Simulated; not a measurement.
# S_i (6-fold void) in MgS (F-43m): charge-transition levels and formation energies

Aim: at which Fermi levels does S_i (6-fold void) in MgS (F-43m) change its charge? The model is a cell of 54 host atoms with 1 S put in.

Calculated with an electronic-structure code; place-levels on r2SCAN runs: charge-transition levels and formation energies with image-charge correction and potential alignment at the atomic sites; PAW set soft_1.

## (1) Starting point

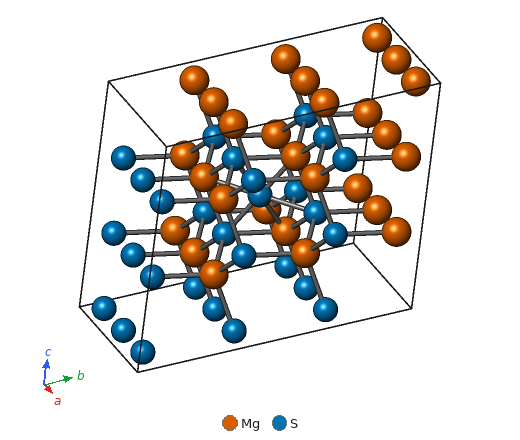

The starting structure, seen slightly off an axis (magnesium orange, sulfur blue). Bonds to atoms that aren't drawn are left out.

The cell holds 55 atoms: 27 Mg and 28 S. Its edges and angles: a = 12.014 Å, b = 12.014 Å, c = 12.014 Å, α = 60.0°, β = 60.0°, γ = 60.0°. It derives from MgS (space group F-43m). Nearest the centre at fractional (0.708, 0.208, 0.208): S55 at 0.00 Å, S38 at 2.35 Å, Mg39 at 2.35 Å, Mg43 at 2.35 Å, S44 at 2.35 Å, S40 at 2.35 Å, Mg45 at 2.35 Å, S26 at 3.68 Å.

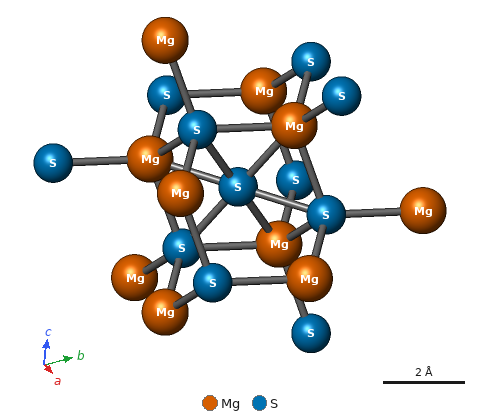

The atoms within 5 Å of the centre.

Structure file:

```xyz
55
Lattice="0.0000 8.4952 8.4952 8.4952 0.0000 8.4952 8.4952 8.4952 0.0000" Properties=species:S:1:pos:R:3 pbc="T T T"
Mg    0.0000    0.0000    0.0000
S     1.4159    1.4159    1.4159
Mg    2.8317    2.8317    0.0000
S     4.2476    4.2476    1.4159
Mg    5.6634    5.6634    0.0000
S     7.0793    7.0793    1.4159
Mg    2.8317    0.0000    2.8317
S     4.2476    1.4159    4.2476
Mg    5.6634    2.8317    2.8317
S     7.0793    4.2476    4.2476
Mg    8.4952    5.6634    2.8317
S     9.9110    7.0793    4.2476
Mg    5.6634    0.0000    5.6634
S     7.0793    1.4159    7.0793
Mg    8.4952    2.8317    5.6634
S     9.9110    4.2476    7.0793
Mg   11.3269    5.6634    5.6634
S    12.7427    7.0793    7.0793
Mg    0.0000    2.8317    2.8317
S     1.4159    4.2476    4.2476
Mg    2.8317    5.6634    2.8317
S     4.2476    7.0793    4.2476
Mg    5.6634    8.4952    2.8317
S     7.0793    9.9110    4.2476
Mg    2.8317    2.8317    5.6634
S     4.2476    4.2476    7.0793
Mg    5.6634    5.6634    5.6634
S     7.0793    7.0793    7.0793
Mg    8.4952    8.4952    5.6634
S     9.9110    9.9110    7.0793
Mg    5.6634    2.8317    8.4952
S     7.0793    4.2476    9.9110
Mg    8.4952    5.6634    8.4952
S     9.9110    7.0793    9.9110
Mg   11.3269    8.4952    8.4952
S    12.7427    9.9110    9.9110
Mg    0.0000    5.6634    5.6634
S     1.4159    7.0793    7.0793
Mg    2.8317    8.4952    5.6634
S     4.2476    9.9110    7.0793
Mg    5.6634   11.3269    5.6634
S     7.0793   12.7427    7.0793
Mg    2.8317    5.6634    8.4952
S     4.2476    7.0793    9.9110
Mg    5.6634    8.4952    8.4952
S     7.0793    9.9110    9.9110
Mg    8.4952   11.3269    8.4952
S     9.9110   12.7427    9.9110
Mg    5.6634    5.6634   11.3269
S     7.0793    7.0793   12.7427
Mg    8.4952    8.4952   11.3269
S     9.9110    9.9110   12.7427
Mg   11.3269   11.3269   11.3269
S    12.7427   12.7427   12.7427
S     3.5396    7.7872    7.7872
```

Known beforehand: the electronic dielectric constant, 4.14, and the static one, 6.73, computed on the host (DFPT, PBEsol, on the r2SCAN cell), and a cell off the functional's own equilibrium shifts the ionic part.

The cell's shortest repeat is 12.0 Å.

## (2) Charge states

A transition level is the Fermi level at which two charge states cost the same, so each charge needs its own total energy, at its own relaxed structure.

Each atom starts 0.05 Å or so off its site in a random direction: a symmetric start keeps its symmetry, and would miss off-centre moves and Jahn–Teller distortions. Forces are taken at one point at (¼, ¼, ¼). The cell holds 2 electrons more than the neutral one, with a uniform background that keeps it neutral on the whole.

The sampling was tested on the host first: at the k-points planned (1x1x1 shifted 0.25 0.25 0.25) its energy lies 0.020 eV an atom from the dense-mesh value, under the bound of 0.02 eV set for this test; that bounds the host's error, not the defect's.

One state's input; the others differ in charge, spin, start and seed, and in occupations where the table says so.

qm2.relax/input.yaml reads:

```yaml
crystal:
  lattice:
    - [0.0, 2.83172021, 2.83172021]
    - [2.83172021, 0.0, 2.83172021]
    - [2.83172021, 2.83172021, 0.0]
  atoms:
    - { symbol: Mg, position: [0.0, 0.0, 0.0] }
    - { symbol: S, position: [0.25, 0.25, 0.25] }
  supercell: [3, 3, 3]
  defects:
    - { interstitial: { symbol: S, position: [0.708333, 0.208333, 0.208333] } }
total_charge: -2
basis:
  ecutwfc: 500
  xc_grid: 2
hamiltonian:
  xc: r2scan
  pseudopotentials: { kind: paw, paw: { folder: soft_1 } }
kpoints:
  mp_grid: { grid: [1, 1, 1], shift: [0.25, 0.25, 0.25] }
scf:
  occupations: { method: fixed }
  max_iter: 60
output:
  forces: true
  charged_corrections: { epsilon: 4.14, static_epsilon: 6.73 }
relax:
  f_tol: 0.02
  max_steps: 80
  random_displacement: { amplitude: 0.05, seed: 428 }
checkpoint:
  write: "../qm2.relax.run"
  compress: false
  write_wavefunctions: true
  write_every: 100000
```

Command:

```console
> dft run input.yaml --threads 4 --pin off --max-ram 15073MiB --backend cpu --events-out ev --progress --plain --runs-dir out
```

Defect states can disperse in a cell of this size, so the energy is taken again at a 2×2×2 shifted mesh, on the relaxed structure.

The run of this state that the levels use, under r2SCAN:

qm2.point/input.yaml reads:

```yaml
crystal:
  checkpoint: "../qm2.relax.run"
  host: checkpoint
total_charge: -2
basis:
  ecutwfc: 500
  xc_grid: 2
hamiltonian:
  xc: r2scan
  pseudopotentials: { kind: paw, paw: { folder: soft_1 } }
kpoints:
  mp_grid: { grid: [2, 2, 2], shift: [0.5, 0.5, 0.5] }
scf:
  occupations: { method: fermi_dirac, width: 0.01 }
  max_iter: 60
output:
  forces: true
  eigenvalues: true
  charged_corrections:
    epsilon: 4.14
    static_epsilon: 6.73
    defect_position: [0.708333, 0.208333, 0.208333]
  eigenstates: { localisation: true }
  populations: true
  band_densities: [{ bands: [v1, v1] }, { bands: [c1, c1] }]
  write_density: true
  write_potential: true
  volumetric_format: npy
checkpoint:
  read: "../qm2.relax.run"
  write: "../qm2.point.run"
  compress: false
  write_wavefunctions: false
  write_every: 100000
```

Relaxations under r2SCAN at one point at (¼, ¼, ¼); times on 4 threads of Arm Neoverse V1, shared host:

| charge | moment (μB) | occupations | outcome | steps | largest displacement against the far atoms (Å) | time |
| --- | --- | --- | --- | --- | --- | --- |
| −2 | 0 | fixed | converged | 12 | 1.23 | 4.4 min |
| −1 | 1 | fixed | converged | 11 | 1.01 | 11 min |
| 0 | 0 | fixed | converged | 12 | 1.44 | 5.2 min |
| +1 | 1 | fixed | converged | 14 | 1.44 | 18 min |

Single points under r2SCAN at a 2×2×2 shifted mesh; times on 4 threads of Arm Neoverse V1, shared host:

| charge | moment (μB) | occupations | outcome | time |
| --- | --- | --- | --- | --- |
| −2 | 0 | fermi-dirac | converged | 2.9 min |
| −1 | 1 | fermi-dirac | converged | 7 min |
| 0 | 0 | fermi-dirac | converged | 2.7 min |
| +1 | 1 | fermi-dirac | converged | 7.7 min |

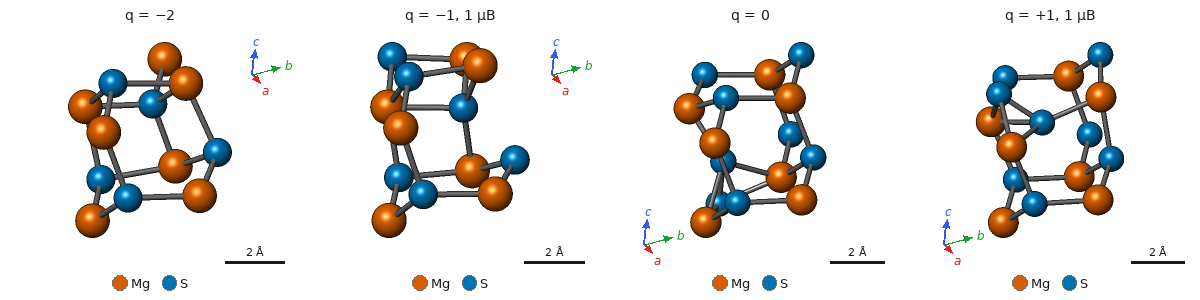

The structures near the centre after relaxation with r2SCAN, by charge.

Distances (Å) from S55 to the nearest atoms after relaxation with r2SCAN:

| charge | moment (μB) | 1. | 2. | 3. | 4. | 5. | 6. |
| --- | --- | --- | --- | --- | --- | --- | --- |
| −2 | 0 | Mg 2.33 | Mg 2.33 | Mg 2.33 | Mg 2.33 | S 3.11 | S 3.11 |
| −1 | 1 | Mg 2.32 | Mg 2.42 | Mg 2.53 | Mg 2.53 | S 2.59 | S 3.17 |
| 0 | 0 | S 2.10 | Mg 2.36 | Mg 2.57 | Mg 2.57 | S 3.04 | S 3.45 |
| +1 | 1 | S 2.04 | Mg 2.45 | Mg 2.65 | Mg 2.72 | S 3.07 | S 3.34 |

## (3) place-levels, r2SCAN

A charged cell interacts with its images and the background, and its potential has another zero than the host's. place-levels removes the first by a point-charge model, screened by the static dielectric constant since the ions have relaxed around the charge, and the second by comparing potentials at atoms far from the defect.

The host is a run of the defect-free crystal in the same cutoffs, grids and k-points, so that basis and sampling errors cancel in part in the differences. The host is run in a cell of 2 atoms on a matching mesh. Its band edges are searched through the zone by a band path, so the gap is smaller than, or equal to, that on the mesh. Chemical potentials are energies per atom of S (S12 rings, Pnnm, not the stable S8 form), run with the same functional and cutoff.

levels.point.yaml reads:

```yaml
host:
  run: host.point.run
states: [qm2.point.run, qm1_M1.point.run, q0.point.run, qp1_M1.point.run]
geometry_from:
  qm2.point.run: qm2.relax.run
  qm1_M1.point.run: qm1_M1.relax.run
  q0.point.run: q0.relax.run
  qp1_M1.point.run: qp1_M1.relax.run
  host.point.run: host.relax.run
chemical_potentials:
  S:
    energy: -905.804739
    dataset: "<sha256 of the dataset>"
epsilon: 4.14
static_epsilon: 6.73
vertical:
  - { from: qm2.point.run, to: qm2.point_neutral.run }
  - { from: qm1_M1.point.run, to: qm1_M1.point_neutral.run }
  - { from: qp1_M1.point.run, to: qp1_M1.point_neutral.run }
```

Command:

```console
> dft place-levels levels.point.yaml -- --threads 4 --pin off --max-ram 15073MiB
```

Numbers of over 12 decimals in the logs are rounded to 6 here.

Log:

```text
[... repeated set-up lines and file paths are left out, and long positions are rounded to six places ...]
(+1/0) 0.420 eV above the valence edge, 3.723 eV under the conduction edge
(0/-1) 3.733 eV above the valence edge, 0.410 eV under the conduction edge; not on the lower envelope
(-1/-2) 2.929 eV above the valence edge, 1.213 eV under the conduction edge; not on the lower envelope
(0/-2) 3.331 eV above the valence edge, 0.811 eV under the conduction edge: charges between them are lowest nowhere
formation energy of charge +1: +1.281 eV with the Fermi level at the valence edge
formation energy of charge 0: +1.701 eV with the Fermi level at the valence edge
formation energy of charge -1: +5.434 eV with the Fermi level at the valence edge
formation energy of charge -2: +8.363 eV with the Fermi level at the valence edge
vertical -2 to 0: no energy, since no alignment is typed
  the change from vertical[0].from (qm2.point.run) to vertical[0].to (qm2.point_neutral.run): by its potential at epsilon 4.14 it stands at 0.589 0.252 0.252, with an rms radius of about 3.0 Å (1.7 1.7 1.7 Å across the planes of the cell's vectors); [...]
vertical -1 to 0: no energy, since no alignment is typed
  the change from vertical[1].from (qm1_M1.point.run) to vertical[1].to (qm1_M1.point_neutral.run): by its spins about the atoms it stands at 0.685 0.349 0.136, with an rms radius of about 2.5 Å (1.3 1.3 1.6 Å across the planes of the cell's vectors); [...]
vertical +1 to 0: no energy, since no alignment is typed
  the change from vertical[2].from (qp1_M1.point.run) to vertical[2].to (qp1_M1.point_neutral.run): its place and width are not told
  edges by r2scan, gap 4.143 eV; the host is sampled to repeats of 24.03 Å
  the defect's cells are sampled to repeats of 24.03 Å, like sampling
  charge +1: -77466.0226 eV with its correction of +0.441 eV, at epsilon 6.73, aligned at sites: +0.1521 eV, mean over 16 atomic sites at or beyond 6.01 Å from the defect at [0.7083, 0.2083, 0.2083], with +0.029636 for the charge's moments and without [...]
  charge 0: +0.000 eV for its dipole among its images, +0.000 omitted
  charge -1: -77456.2472 eV with its correction of +0.127 eV, at epsilon 6.73, aligned at sites: +0.1619 eV, mean over 16 atomic sites at or beyond 6.01 Å from the defect at [0.7083, 0.2083, 0.2083], with +0.012049 for the charge's moments and without [...]
  charge -2: -77450.5065 eV with its correction of +0.883 eV, at epsilon 6.73, aligned at sites: +0.1358 eV, mean over 16 atomic sites at or beyond 6.01 Å from the defect at [0.7083, 0.2083, 0.2083], with -0.000000 for the charge's moments and without [...]
  of states[3] (qp1_M1.point.run): the width of its charge, or of the change of it in a vertical transition, is not read, and a band state would take no correction: the longest wave of the two runs' potentials is 1.33 times that of the charge at a point at [...]
  of states[1] (qm1_M1.point.run): stability_check_not_made
  of states[0] (qm2.point.run): it parts from the run at its places by a charge that spreads by about 1.7 Å along one vector (1.7 Å or more is wide), by its potential at epsilon 4.14, taken for that of held ions (one typed too small widens it), where the cell [...]
  of vertical[0].from (qm2.point.run): its displacements don't fall off away from the defect: farther atoms stand 0.013 Å off the host's places. [...]
  vertical[0].to (qm2.point_neutral.run): levels filled in part (TS 0.021 eV): its energy is of no whole electron's
  of vertical[0].to (qm2.point_neutral.run): its displacements don't fall off away from the defect: farther atoms stand 0.013 Å off the host's places. [...]
  of vertical[1].from (qm1_M1.point.run): stability_check_not_made
  of vertical[2].from (qp1_M1.point.run): its displacements don't fall off away from the defect: farther atoms stand 0.033 Å off the host's places. [...]
  of vertical[2].to (qp1_M1.point_neutral.run): its displacements don't fall off away from the defect: farther atoms stand 0.033 Å off the host's places. [...]
```

Run time: 0.43 s. Hardware: 4 threads of Arm Neoverse V1, shared host.

Under r2SCAN the gap is 4.14 eV, (+1/0) 0.42, (0/−1) 3.73, (−1/−2) 2.93 eV; the steps are inverted, so the lowest state changes at (0/−2) 3.33 eV.

Levels between the charges placed, in eV above the valence top:

|  | gap (eV) | (+1/0) | (0/−1) | (−1/−2) |
| --- | --- | --- | --- | --- |
| r2SCAN | 4.14 | 0.42 | 3.73 | 2.93 |

Corrections by state:

| charge | moment (μB) | image terms and alignment (eV) | band filling (eV) | ε used | over the lowest of its charge, as the program ranks them, band filling apart (eV) |
| --- | --- | --- | --- | --- | --- |
| +1 | 1.0 | 0.441 | - | 6.73 | 0.000 |
| 0 | 0.0 | 0.000 | - | - | 0.000 |
| −1 | 1.0 | 0.127 | - | 6.73 | 0.000 |
| −2 | 0.0 | 0.883 | - | 6.73 | 0.000 |

The charged structures listed were also run neutral, and place-levels reads from each pair, by the potential or the spins, how wide the charge is by which they differ; that can be the carrier of either run.

| charge | rms radius (Å) | spread where it is widest against the cell (Å) | wide from (Å) | reading |
| --- | --- | --- | --- | --- |
| −1 | 2.5 | 1.58 | 1.70 | narrow |
| −2 | 3.0 | 1.72 | 1.70 | wide |

The neutral runs of these pairs need not share the spin of the lowest neutral state, and very wide values only mean spread over the cell.

From the program's caveats on the states, each cut to its opening words:

- charge +1 (1 μB): the width of its charge, or of the change of it in a vertical transition, is not read, and a band state would take no correction: the longest wave of the two [...]
- charge +1 (1 μB): the far atoms show a dipole or second moment of the defect's charge, for which the correction takes or leaves out 0.069 eV: further moments aren't read, and [...]
- charge +1 (1 μB): its displacements don't fall off away from the defect: farther atoms stand 0.033 Å off the host's places
- charge +1 (1 μB), −1 (1 μB): flagged: stability check not made
- charge −2: it parts from the run at its places by a charge that spreads by about 1.7 Å along one vector (1.7 Å or more is wide), by its potential at epsilon 4.14, taken [...]
- charge −2: its displacements don't fall off away from the defect: farther atoms stand 0.013 Å off the host's places

The host's formation energy from the elements is -1.647 eV per atom; it sets how far the chemical potentials can move.

Limit set by the element alone; other compounds of these elements are not counted. Chemical potentials from the elements' reference states: Mg 0.00 eV, S -3.29 eV. Formation energy by charge state (Mg-rich; gap 4.14 eV):

| charge | at valence top (eV) | at conduction bottom (eV) | correction included (eV) |
| --- | --- | --- | --- |
| +1 | 4.58 | 8.72 | 0.44 |
| 0 | 5.00 | 5.00 | 0.00 |
| −1 | 8.73 | 4.59 | 0.13 |
| −2 | 11.66 | 3.37 | 0.88 |

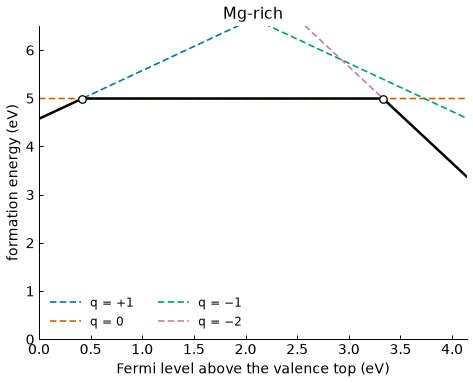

Formation energy against Fermi level; the thick line follows the lowest charge state and circles mark the transition levels.

Limit set by the element alone; other compounds of these elements are not counted. Chemical potentials from the elements' reference states: S 0.00 eV, Mg -3.29 eV. Formation energies (S-rich), with the Fermi level at the valence top and at the conduction bottom (gap 4.14 eV):

| charge | at valence top (eV) | at conduction bottom (eV) | correction included (eV) |
| --- | --- | --- | --- |
| +1 | 1.28 | 5.42 | 0.44 |
| 0 | 1.70 | 1.70 | 0.00 |
| −1 | 5.43 | 1.29 | 0.13 |
| −2 | 8.36 | 0.08 | 0.88 |

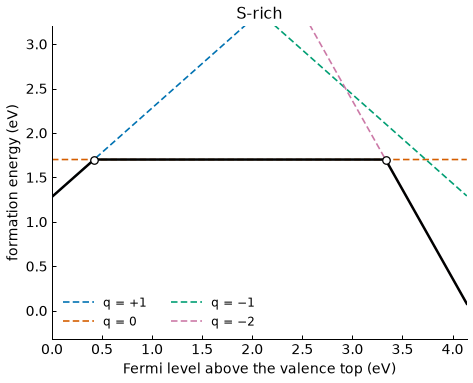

Formation energy against Fermi level; the thick line follows the lowest charge state and circles mark the transition levels.

Charge transition levels, in eV, zero at the valence-band top of the host:

|  | conduction bottom | valence top |
| --- | --- | --- |
| S_i (6-fold void) | 4.14 | 0.00 |

|  | level | energy (eV) |
| --- | --- | --- |
| S_i (6-fold void) | (+1/0) | 0.42 |
| S_i (6-fold void) | (0/−2) | 3.33 |

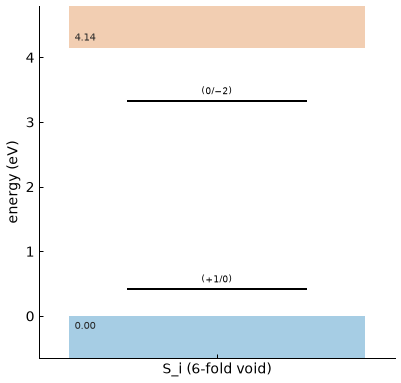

Charge transition levels. Shaded: valence and conduction bands.

(Part 1 of 2 ends here.)

[Logs are printed without paths, hosts, clocks, repeated set-up lines and the standing remarks that a program may print on its own settings, such as how far it seeks lower states.]

[Hosts, paths, dates, database ids (printed as entryN), source tags and the programs' standing remarks are cut or masked in the printed files.]

[Where a table of states has a column of steps, it counts the stored structures, which are thinned; the runs took as many ionic steps or more.]

[A defect's name tells the site on which it was built; relaxed atoms can leave that site.]

[For some hosts the program warned that the k-mesh of the response run may be too coarse for force constants and the static dielectric constant; such warnings are not shown here.]
